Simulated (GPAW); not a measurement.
# X-ray absorption near the L₃ edge of Ti

Titanium (Ti) in the hexagonal space group P6₃/mmc, a = 2.950 Å and c = 4.680 Å. The nearest neighbours of the Ti atom in question are 12 Ti at 2.89 to 2.95 Å. GPAW gave the spectrum, with LDA and dipole transitions into the empty bands. One of the 8 atoms of the repeated cell carries a core hole, and the excited electron sits in the lowest empty state. Each line is drawn as a Gaussian of 0.9 eV full width that widens to 3.5 eV at 25 eV.

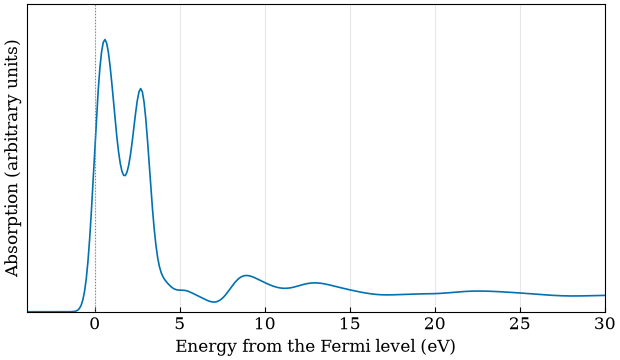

The strongest maximum lies 0.6 eV above the Fermi level; further maxima stand at 2.7 eV, 8.9 eV, 12.9 eV and 22.6 eV (82 %, 13 %, 11 % and 8 % of its height). The L₂ edge, which follows at higher energy, isn't included. The coupling between the 2p hole and the 3d electrons, which reshapes the L edges of such metals, is left out. The holes repeat every 5.5 Å, close enough that they may still act on each other. At the upper end the intensity may be too low, as the partial waves used there are incomplete.

Values given without a source come from calculations.

Wall times of the underlying runs (GPAW, LDA, Ti, cutoff 430 eV), all on 4 MPI ranks of Intel Xeon 6975P-C (Granite Rapids), shared host:

| run | atoms | k-mesh | spectrum's k-mesh | empty bands | core hole | wall time |
| --- | --- | --- | --- | --- | --- | --- |
| SCF | 2 | 10×10×5 | – | – | – | 6.3 s |
| core-level spectrum | 8 | 5×5×5 | 6×6×6 | 127 | XCH | 4.1 min |
